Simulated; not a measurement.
# Sn on Ge (Germanium) (111), part 2 of 4

This session takes Ge (Germanium) and sets out to cut and relax a (111) slab, then find where and how strongly Sn adsorbs.

DFT PBE, scalar-relativistic, plane waves, PAW. The steps go on from the part before.

## (4) Sn put at a top (Ge) site

Input file input.yaml:

```yaml
crystal:
  lattice:
    - [7.0558444465, 0.0, 0.0]
    - [-3.5279222232, 6.1105405358, 0.0]
    - [0.0, 0.0, 28.0638531826]
  atoms:
    - { symbol: H, position: [0.6666666667, 0.3333333333, 0.3028807179] }
    - { symbol: H, position: [0.0, 0.0, 0.3028807179] }
    - { symbol: H, position: [0.3333333333, 0.6666666667, 0.3028807179] }
    - { symbol: Ge, position: [0.6666666667, 0.3333333333, 0.3591808985] }
    - { symbol: Ge, position: [0.0, 0.0, 0.3591808985] }
    - { symbol: Ge, position: [0.3333333333, 0.6666666667, 0.3591808985] }
    - { symbol: Ge, position: [0.0, 0.3333333333, 0.3888111576] }
    - { symbol: Ge, position: [0.3333333333, 0.0, 0.3888111576] }
    - { symbol: Ge, position: [0.6666666667, 0.6666666667, 0.3888111576] }
    - { symbol: Ge, position: [0.0, 0.3333333333, 0.4773772321] }
    - { symbol: Ge, position: [0.3333333333, 0.0, 0.4773772321] }
    - { symbol: Ge, position: [0.6666666667, 0.6666666667, 0.4773772321] }
    - { symbol: Ge, position: [0.3333333333, 0.3333333333, 0.506702816] }
    - { symbol: Ge, position: [0.6666666667, 0.0, 0.506702816] }
    - { symbol: Ge, position: [0.0, 0.6666666667, 0.506702816] }
    - { symbol: Ge, position: [0.3333333333, 0.3333333333, 0.596520037] }
    - { symbol: Ge, position: [0.6666666667, 0.0, 0.596520037] }
    - { symbol: Ge, position: [0.0, 0.6666666667, 0.596520037] }
    - { symbol: Ge, position: [0.6666666667, 0.3333333333, 0.623927371] }
    - { symbol: Ge, position: [0.0, 0.0, 0.623927371] }
    - { symbol: Ge, position: [0.3333333333, 0.6666666667, 0.623927371] }
    - { symbol: Sn, position: [0.6666666667, 0.3333333333, 0.7165732376] }
basis:
  ecutwfc: 420
kpoints:
  mp_grid: { grid: [6, 6, 1] }
hamiltonian:
  xc: pbe
scf:
  occupations: { method: gaussian, width: 0.1 }
output:
  forces: true
  eigenvalues: true
  write_density: true
  write_potential: true
  elf: true
  volumetric_format: npy
relax:
  adjacent_minimum: "off"
  f_tol: 0.03
  max_steps: 70
  constraints: [{ sites: [0, 1, 2, 3, 4, 5, 6, 7, 8] }]
efield:
  axis: 3
  dipole_correction: true
```

Launch:

```
$ dft run input.yaml --threads 4 --pin off --max-ram 10240MiB --backend cpu --events-out ev --progress --plain --runs-dir out
```

Output:

```text
Warning: RAYON_NUM_THREADS=4 ignored (pool sized by the plan → 4); use --threads N
Engine: dft, x86_64-unknown-linux-gnu
Pseudopotentials: kind: paw
Pseudopotential: H, paw, valence charge 1, recommended cutoff 420 eV (normal), H.paw
Pseudopotential: Ge, paw, valence charge 14, recommended cutoff 420 eV (normal), Ge.paw
Pseudopotential: Sn, paw, valence charge 14, recommended cutoff 420 eV (normal), Sn.paw
Functional definition: PBE
  parameter kappa = 0.804
  parameter beta = 0.06672455060314922
  exchange = pbe_x(kappa = kappa, mu = beta*pi^2/3)
  correlation = pbe_c(beta = beta)
Crystal: 22 atoms, lattice volume = 1209.974 Å³
Basis set: ecut = 420 eV, 23715 PW (Γ), exchange–correlation on 96×96×384 points (8 copies of the dense FFT grid, shifted against one another)
Bands: 162, of which v1, the nominal top of the filled ones, is band 135 counted from 1 (134 counted from 0)
Symmetry: 6 space group operations
Space group: P31m (ITA 157), of the structure as read, at distance tolerance 1.1e-4 Å
k-points: 7 of 36 (time reversal used)
Non-local potential: H, projectors of the file, l = 0: 2, l = 1: 1
Non-local potential: Ge, projectors of the file, l = 0: 2, l = 1: 2, l = 2: 3, l = 3: 1
Non-local potential: Sn, projectors of the file, l = 0: 2, l = 1: 2, l = 2: 2, l = 3: 2
PAW form: soft (Blöchl's): semilocal exchange-correlation on the pseudo side does not see the compensation charge
PAW one-centre angular grid: H, 110 points (default); XC on 64 Gauss nodes
PAW one-centre angular grid: Ge, 590 points (default); XC on 64 Gauss nodes
PAW one-centre angular grid: Sn, 590 points (default); XC on 64 Gauss nodes
Initial density: superposition of atomic densities (neutral atoms: chi_scale 0, normalization atom), corrected by the library's trained network
Initial wavefunctions: pseudopotential atomic-orbital guess
Functional: x = pbe(κ = 0.804, μ = 0.2195149727645171), c = pbe(β = 0.06672455060314922)
SCF iter   1: F=—  HF=-83376.927419 eV  |F-HF|=—  |Δ(HF+E_count)|=         —  Δρ=2.18e-3  dr2=2.39e-1  ethr=1.77e-3  p=0.147 e·Å  D=2.20e-2 V/Å  ΔV_dip=-0.62 eV  dr2_dipole=1.83e-2  V_vac-E_F(+/−)=4.01/4.63 eV  ⟨swp⟩=6.0  Hψ=4143  notcnv=0  defer=34
efield: sawtooth ramp at fractional position 0.9597 (placed from the atoms, in the widest stretch of the axis that holds none; the zero of the levels goes with the place), width 0.1000; the density the first Hamiltonian is built on has a dipole p = 0.147 e·Å; the dipole correction subtracts the counter field D = 2.20e-2 V/Å, which shifts the + side's vacuum level by -0.62 eV against the − side's; the planar-averaged density in the ramp window peaks in size at 2.7e-5 e/Å³
preconditioner: auto → LDOS  [metal: Δε(μ)=0.074 eV  Ē_g=21.606 eV  σ=0.100 eV  W_gap=0.38  n_scr=216 (ndim 8)  ℏωp=17.5 eV  f_vac=0.572  D(μ)=10.01/eV (n_scr^D=40)  β→1.0]
SCF iter   2: F=—  HF=-83376.896283 eV  |F-HF|=—  |Δ(HF+E_count)|=   3.11e-2  Δρ=1.19e-3  dr2=4.17e-2  ethr=8.90e-5  p=0.134 e·Å  D=2.01e-2 V/Å  ΔV_dip=-0.56 eV  dr2_dipole=3.16e-6  V_vac-E_F(+/−)=4.01/4.57 eV  ⟨swp⟩=2.0  Hψ=1556  notcnv=0  defer=121
SCF iter   3: F=—  HF=-83376.891628 eV  |F-HF|=—  |Δ(HF+E_count)|=   4.66e-3  Δρ=6.60e-4  dr2=2.39e-2  ethr=1.55e-5  p=0.126 e·Å  D=1.88e-2 V/Å  ΔV_dip=-0.53 eV  dr2_dipole=1.43e-4  V_vac-E_F(+/−)=4.03/4.56 eV  ⟨swp⟩=2.0  Hψ=1946  notcnv=0  defer=121
SCF iter   4: F=—  HF=-83376.888139 eV  |F-HF|=—  |Δ(HF+E_count)|=   3.49e-3  Δρ=2.52e-4  dr2=5.55e-3  ethr=8.87e-6  p=0.126 e·Å  D=1.88e-2 V/Å  ΔV_dip=-0.53 eV  dr2_dipole=7.65e-4  V_vac-E_F(+/−)=4.04/4.57 eV  ⟨swp⟩=2.9  Hψ=1813  notcnv=0  defer=121
SCF iter   5: F=—  HF=-83376.887517 eV  |F-HF|=—  |Δ(HF+E_count)|=   6.22e-4  Δρ=1.70e-4  dr2=1.92e-3  ethr=2.06e-6  p=0.123 e·Å  D=1.84e-2 V/Å  ΔV_dip=-0.52 eV  dr2_dipole=2.92e-4  V_vac-E_F(+/−)=4.05/4.57 eV  ⟨swp⟩=2.3  Hψ=1477  notcnv=0  defer=85
SCF iter   6: F=—  HF=-83376.887308 eV  |F-HF|=—  |Δ(HF+E_count)|=   2.09e-4  Δρ=5.74e-5  dr2=2.31e-4  ethr=7.14e-7  p=0.120 e·Å  D=1.79e-2 V/Å  ΔV_dip=-0.50 eV  dr2_dipole=8.26e-5  V_vac-E_F(+/−)=4.07/4.57 eV  ⟨swp⟩=2.0  Hψ=1625  notcnv=0  defer=72
SCF iter   7: F=-83376.887268 eV  HF=-83376.887278 eV  |F-HF|=1.02e-5  |Δ(HF+E_count)|=   3.01e-5  Δρ=2.11e-5  dr2=1.40e-5  ethr=8.36e-9  p=0.119 e·Å  D=1.77e-2 V/Å  ΔV_dip=-0.50 eV  dr2_dipole=3.25e-6  V_vac-E_F(+/−)=4.07/4.57 eV  ⟨swp⟩=17.4  Hψ=11209  notcnv=0
SCF 1 converged in 7 iterations: F = -83376.887268 eV  dr2 = 1.40e-5
relax step   1: F+E_penalty+E_count = -83376.88726797 eV  Δ(F+E_penalty+E_count) = +0.000e0 eV  max|allowed force component| = 5.303e-1 eV/Å  Δτ_max = 0.0000 Å  (7 SCF iters, dr2 threshold 2.25e-5 eV, accepted)
[... 12 lines left out ...]
relax step   2: F+E_penalty+E_count = -83377.02512351 eV  Δ(F+E_penalty+E_count) = -1.379e-1 eV  max|allowed force component| = 1.665e-1 eV/Å  Δτ_max = 0.1807 Å  (6 SCF iters, dr2 threshold 1.76e-5 eV, accepted)
[... 14 lines left out ...]
relax step   3: F+E_penalty+E_count = -83377.07594024 eV  Δ(F+E_penalty+E_count) = -5.082e-2 eV  max|allowed force component| = 1.256e-1 eV/Å  Δτ_max = 0.1951 Å  (9 SCF iters, dr2 threshold 1.73e-6 eV, accepted)
[... 9 lines left out ...]
relax step   4: F+E_penalty+E_count = -83377.08151876 eV  Δ(F+E_penalty+E_count) = -5.579e-3 eV  max|allowed force component| = 2.632e-2 eV/Å  Δτ_max = 0.0410 Å  (6 SCF iters, dr2 threshold 1.55e-6 eV, accepted)
[... 7 lines left out ...]
relax step   5: F+E_penalty+E_count = -83377.08151884 eV  Δ(F+E_penalty+E_count) = -7.887e-8 eV  max|allowed force component| = 2.630e-2 eV/Å  Δτ_max = 0.0000 Å  (3 SCF iters, accepted)
WARN: The output density's exchange-correlation potential varies sharply where the density is thin. Do not read a vacuum level from v_tot or v_xc, or from such a field of the output density. On a cell that repeats whose density bears no net charge and no dipole along the vacuum's axis use v_es (v_loc + v_h of the components); under efield.dipole_correction with no amplitude use v_es + v_field, which holds any external_charges[].barrier, or the levels of the report's work_function block, which leave it out; under a non-zero efield.amplitude the vacuum is tilted and has no level; on a cell that repeats and bears such a dipole with no correction it is tilted too, and efield.dipole_correction with no amplitude gives each side of its ramp a level where efield: is served; in a cell that repeats whose density bears a net charge (total_charge, or a fill off its count) it is curved and has none; of a slab under crystal.periodic whose density bears no net charge use v_es, which has a level on each side, short of where the two are joined; of another it falls or rises all the way out and has none; of a slab beside external_charges read slab_vacuum_level instead, which it has where they leave it neutral. The grid or the basis barely resolves most such structure, and the values can differ between equally converged runs; as a rule a tighter scf.convergence.dr2_threshold does not remove it. Where the density itself ripples (under the LDA too) a higher basis.ecutwfc lessens it. The files hold the spikes' plane waves up to the density's cutoff. Files: v_tot_of_output_density and the like, and their columns of v_z.tsv (output.write_potential); v_xc_of_output_density and the like, and their columns of v_comp_z.tsv (output.write_potential_components). Measured: with its Gaussian average of σ = 0.25 Å subtracted twice, the exchange-correlation potential is over 0.1 eV at 720 of the grid points where the equally averaged density (valence and model cores) is under 1e-3 e/Å³, and 0.335 eV at the most among them, at an averaged density of 9.5e-4 e/Å³. The input density's (outcome.potential() and, of a run that writes arrays, v_tot and v_xc) is over 0.1 eV, so measured, at 715 points of its own thin density, 0.335 eV at the most. See output.write_potential in the manual, Limitations
SCF converged after 3 iterations
Free energy (F): -83377.081519 eV
Harris-Foulkes:  -83377.081519 eV  (|F-HF|=4.39e-9)
Internal energy: -83377.049991 eV  (E = F + TS)
E sigma→0 (E₀):  -83377.065755 eV
Entropy (-TS):   -0.031528 eV (-1.433 meV/atom)
Fermi energy:    0.139677 eV
Dipole field:    D = 0.015476 V/Å  (p = 0.103487 e·Å, saw-weighted, corrected)
Work function:   Φ+ = 4.2672 eV   Φ− = 4.7015 eV
Levels:          The Fermi level and band energies are counted from a zero that moves with the ramp; work functions are not
--- Per-component energies (eV) ---
  E_band       = -4901.564431
  E_kinetic    = 2210.715311
  E_local      = -320580.109257  (includes V_loc(G=0)·N_el)
  E_nonlocal   = 7493.606488
  E_hartree    = 156609.247210
  E_xc         = -1758.216425
  E_vxc        = -1277.212925  (∫ρ·V_xc dr)
  E_paw        = -40483.049222  (= ΣΔE_a)
  E_vpaw       = -5967.929897  (= ΣTr[D̂ρ^β])
  E_aug_tail   = 0.002258  (compensation charges beyond the density's cutoff)
  E_efield     = 0.000801  (sawtooth field / dipole correction)
  E_vefield    = 0.874670  (∫n·V_field dr)
  E_ewald      = 113130.752846
  E_smearing   = -0.031528  (= −TS)
  E_closure    = -0.000000  (closes the sum)
  Σ components = -83377.081519   (vs F -83377.081519, Δ=0.00e0)
--- Forces (eV/Å), atoms counted from 1 ---
  atom   1  H      0.00000000    -0.00000000     0.27371485
  atom   2  H     -0.00000000     0.00000000     0.27711017
  atom   3  H      0.00000000    -0.00000000     0.27711017
  atom   4  Ge     0.00000000    -0.00000000    -0.11444477
  atom   5  Ge     0.00000000    -0.00000000    -0.07334947
  atom   6  Ge     0.00000000     0.00000000    -0.07334947
  atom   7  Ge    -0.03201006     0.00000000    -0.18765386
  atom   8  Ge     0.01600503     0.02772153    -0.18765386
  atom   9  Ge     0.01600503    -0.02772153    -0.18765386
  atom  10  Ge     0.02094832    -0.00000000    -0.00510066
  atom  11  Ge    -0.01047416    -0.01814178    -0.00510066
  atom  12  Ge    -0.01047416     0.01814178    -0.00510066
  atom  13  Ge     0.02394675    -0.00000000     0.00876262
  atom  14  Ge    -0.01197337     0.02073849     0.00876262
  atom  15  Ge    -0.01197337    -0.02073849     0.00876262
  atom  16  Ge     0.01334014    -0.00000000    -0.02241104
  atom  17  Ge    -0.00667007     0.01155290    -0.02241104
  atom  18  Ge    -0.00667007    -0.01155290    -0.02241104
  atom  19  Ge    -0.00000000     0.00000000     0.00699062
  atom  20  Ge     0.00000000    -0.00000000     0.00955558
  atom  21  Ge    -0.00000000     0.00000000     0.00955558
  atom  22  Sn     0.00000000     0.00000000     0.02630459
  max |Σ_I F_I| component: 1.09e-5 eV/Å
--- Band table (eV; the first three rows and the last of 7) ---
  k-point 0: bands = ["-24.2149", "-24.2149", "-24.2038", "-24.1999", "-24.1995", "-24.1995", "-24.1843", "-24.1843", "-24.1694", "-24.1694", "-24.1657", "-24.1515", "-24.1515", "-24.1413", "-24.1394", "-24.1178", "-24.1178", "-24.1019", "-24.1019", "-24.0960", "-24.0960", "-24.0946", "-24.0634", "-24.0634", "-24.0632", "-24.0612", "-24.0512", "-24.0499", "-24.0499", "-24.0464", "-24.0464", "-24.0374", "-24.0367", "-24.0337", "-24.0337", "-24.0286", "-24.0281", "-24.0186", "-24.0186", "-24.0005", "-24.0005", "-23.9999", "-23.9999", "-23.9820", "-23.9820", "-23.9723", "-23.9723", "-23.9615", "-23.9611", "-23.9611", "-23.9589", "-23.9564", "-23.9502", "-23.9388", "-23.9388", "-23.9314", "-23.9314", "-23.9240", "-23.9240", "-23.9130", "-23.9130", "-23.9076", "-23.9040", "-23.9000", "-23.9000", "-23.8987", "-23.8987", "-23.8970", "-23.8876", "-23.8852", "-23.8852", "-23.8816", "-23.8523", "-23.8520", "-23.8520", "-23.7741", "-23.7702", "-23.7702", "-23.7520", "-23.7520", "-23.6337", "-23.6337", "-23.6230", "-23.6230", "-23.6107", "-23.6050", "-23.6050", "-23.6009", "-23.5918", "-23.5918", "-21.9753", "-21.9753", "-21.7320", "-21.7320", "-21.6758", "-11.5302", "-10.8626", "-10.1262", "-9.0018", "-9.0018", "-8.8032", "-8.8032", "-8.4457", "-8.4403", "-8.1260", "-7.3480", "-7.0621", "-7.0621", "-6.9175", "-6.9175", "-6.6346", "-6.0361", "-4.6012", "-3.6528", "-3.6410", "-3.3529", "-3.3529", "-3.0621", "-3.0621", "-2.8831", "-2.8793", "-2.5256", "-1.9248", "-1.9248", "-1.8320", "-1.8320", "-0.8258", "-0.5082", "-0.5082", "-0.1428", "-0.0725", "0.0347", "0.0347", "0.4705", "0.4705", "0.6643", "0.6643", "0.8315", "1.2217", "1.4252", "2.4277", "2.4277", "3.0021", "3.0021", "3.0234", "3.2813", "3.5158", "3.5158", "3.6019", "3.8424", "4.1225", "4.1225", "4.3373", "4.3373", "4.3819", "4.3846", "4.3846", "4.7291", "5.0253", "5.1572", "5.1572", "5.2916"]
[... 3 lines left out ...]
--- Relaxed structure (5 steps of the walk, 5 accepted, 0 SCFs on fresh bases) ---
  F+E_penalty+E_count = -83377.08151884 eV   max|allowed force component| = 2.630e-2 eV/Å
  atoms:
    - { symbol: H, position: [0.6666666666666666, 0.3333333333333333, 0.3028807179] }
    - { symbol: H, position: [-6.686570489232544e-17, -5.298791708430904e-17, 0.3028807179] }
    - { symbol: H, position: [0.33333333333333326, 0.6666666666666666, 0.3028807179] }
    - { symbol: Ge, position: [0.6666666666666666, 0.3333333333333333, 0.3591808985] }
    - { symbol: Ge, position: [-6.686570489232544e-17, -5.298791708430904e-17, 0.3591808985] }
    - { symbol: Ge, position: [0.33333333333333326, 0.6666666666666666, 0.3591808985] }
    - { symbol: Ge, position: [1.666661253452162e-11, 0.3333333333333333, 0.3888111576] }
    - { symbol: Ge, position: [0.33333333331666665, -1.6666721033589937e-11, 0.3888111576] }
    - { symbol: Ge, position: [0.6666666666666665, 0.6666666666833333, 0.3888111576] }
    - { symbol: Ge, position: [-0.0022630932498521883, 0.3333333333333333, 0.47715333382500164] }
    - { symbol: Ge, position: [0.33559642658318545, 0.002263093249852085, 0.47715333382500164] }
    - { symbol: Ge, position: [0.6666666666666665, 0.6644035734168144, 0.47715333382500164] }
    - { symbol: Ge, position: [0.32982491826352933, 0.33333333333333326, 0.5076686341952237] }
    - { symbol: Ge, position: [0.6666666666666665, -0.003508415069803999, 0.5076686341952237] }
    - { symbol: Ge, position: [0.003508415069803872, 0.6701750817364707, 0.5076686341952237] }
    - { symbol: Ge, position: [0.31437066139508496, 0.33333333333333326, 0.5966956452710399] }
    - { symbol: Ge, position: [0.6666666666666665, -0.018962671938248417, 0.5966956452710399] }
    - { symbol: Ge, position: [0.0189626719382483, 0.6856293386049149, 0.5966956452710399] }
    - { symbol: Ge, position: [0.6666666666666666, 0.3333333333333333, 0.6159197916440341] }
    - { symbol: Ge, position: [-6.686570489232544e-17, -5.298791708430904e-17, 0.6364819200000595] }
    - { symbol: Ge, position: [0.33333333333333326, 0.6666666666666666, 0.6364819200000595] }
    - { symbol: Sn, position: [0.6666666666666666, 0.3333333333333333, 0.7081413339548523] }
```

Wall time 93 s (4 threads of AMD EPYC 9R45 (Zen 5), shared host); peak memory 4 GiB.

Relaxation path:

```csv
step,E - E(step 1) (eV/cell),largest force component (eV/Å)
1,0.0000,0.5303
2,-0.1379,0.1665
3,-0.1887,0.1256
4,-0.1943,0.0263
5,-0.1943,0.0263
```

Step 1 is the start.

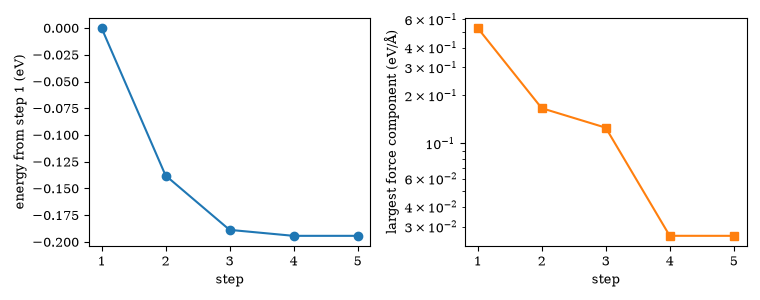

Energy and largest force along the relaxation.

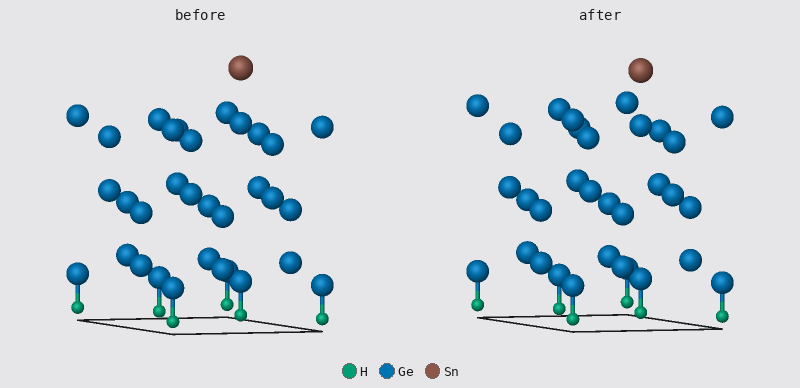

The structure before (left) and after (right) the relaxation, drawn at the same scale.

This gives work function 4.27 eV (top face), 4.70 eV (bottom face); dipole along +c 0.103 e·Å per cell.

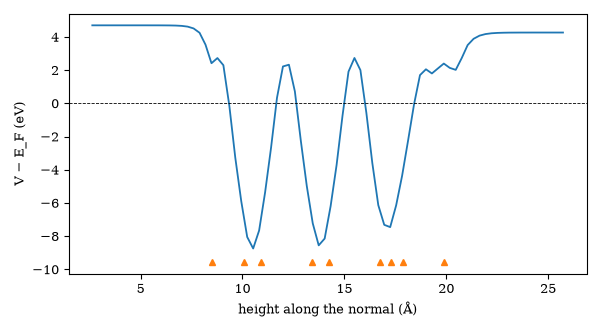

Plane-averaged electrostatic potential energy of an electron across the slab, counted from the Fermi level; triangles mark the atomic planes. The flat parts are the vacuum levels.

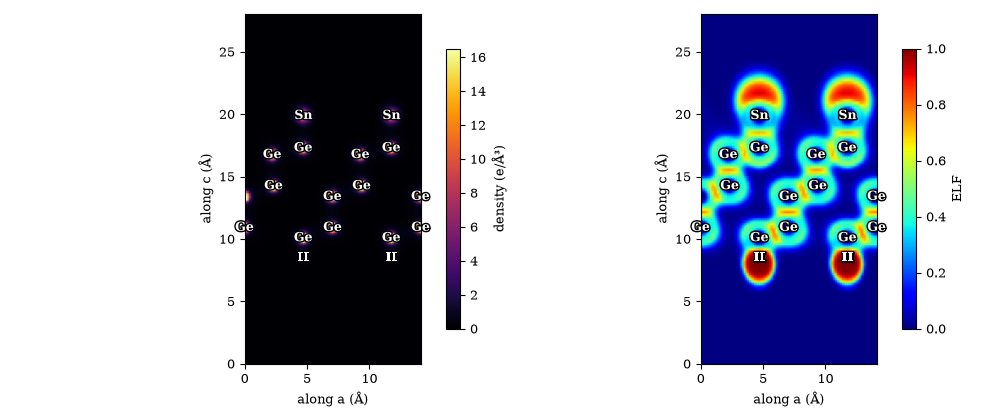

Density (left) and ELF (right) in a lattice plane of the grid's cell (edges 7.06 and 28.06 Å, at 0.333 of the third edge), which holds H and Ge and Sn. Only atoms in the plane are labelled; the density scale stops at 16.51 e/Å³. Both are smooth fields of the valence electrons: close to the nuclei they are not physical.

Maxima of ELF outside the ion cores: 1.00 at H; 0.92 outside the outer layer, 1.8 Å from Sn; 0.88 beside Ge, off the lines to its neighbours, 1.6 Å from Ge.

(Continued in part 3 of 4.)
